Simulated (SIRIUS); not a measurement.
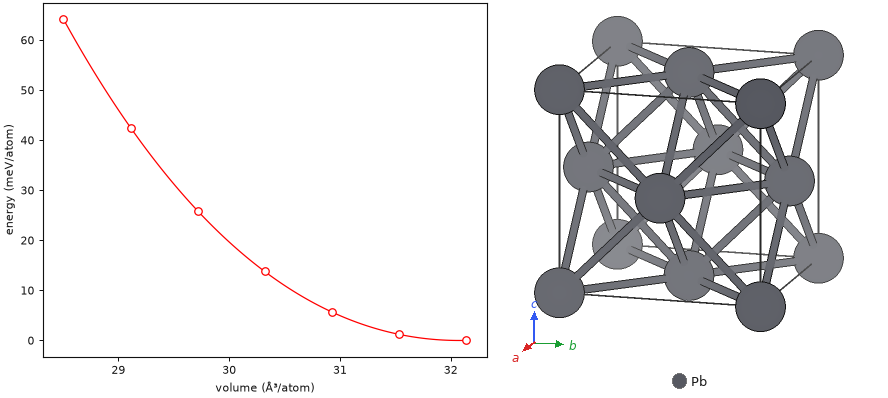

The plot gives the computed energy against volume for Pb, space group Fm-3m (No. 225). The conventional cell is drawn beside the plot.

Structure:
```yaml
crystal:
  lattice:
    - [0.00000, 2.47502, 2.47502]
    - [2.47502, 0.00000, 2.47502]
    - [2.47502, 2.47502, 0.00000]
  atoms:
    - { symbol: Pb, position: [0.00000, 0.00000, 0.00000] }
```

Computed with SIRIUS 7.10.0: plane-wave DFT, no spin polarisation; energies at scaled volumes of the given cell, shape and fractions fixed, counted from the fit's minimum, third-order Birch-Murnaghan fit. Level: PBE.

```
       setting                      value
        k mesh                      8×8×8
   occupations                Fermi–Dirac
smearing width                    0.05 eV
    potentials  sssp pbe 1.3.0 efficiency
   wave cutoff                   557.3 eV
density cutoff                    5442 eV
```

From this curve and the settings, what does the calculation give for the pressure at the same points?

The pressure falls from 6.09 GPa at volume 28.50 Å³/atom to −0.37 GPa at 32.14 Å³/atom, and changes sign near 31.87 Å³/atom.

```tsv
volume (Å³/atom)	pressure (GPa)
28.50	6.09
29.11	4.72
29.72	3.48
30.32	2.35
30.93	1.35
31.54	0.45
32.14	-0.37
```

Limits of the calculation: the fit and the printed pressures don't fully agree, or the minimum lies near the end of the range; spin-orbit coupling left out, heavy elements.

The SIRIUS run behind this took 3.8 min on one thread of Arm Neoverse V1. The host was shared, so the time is rough.
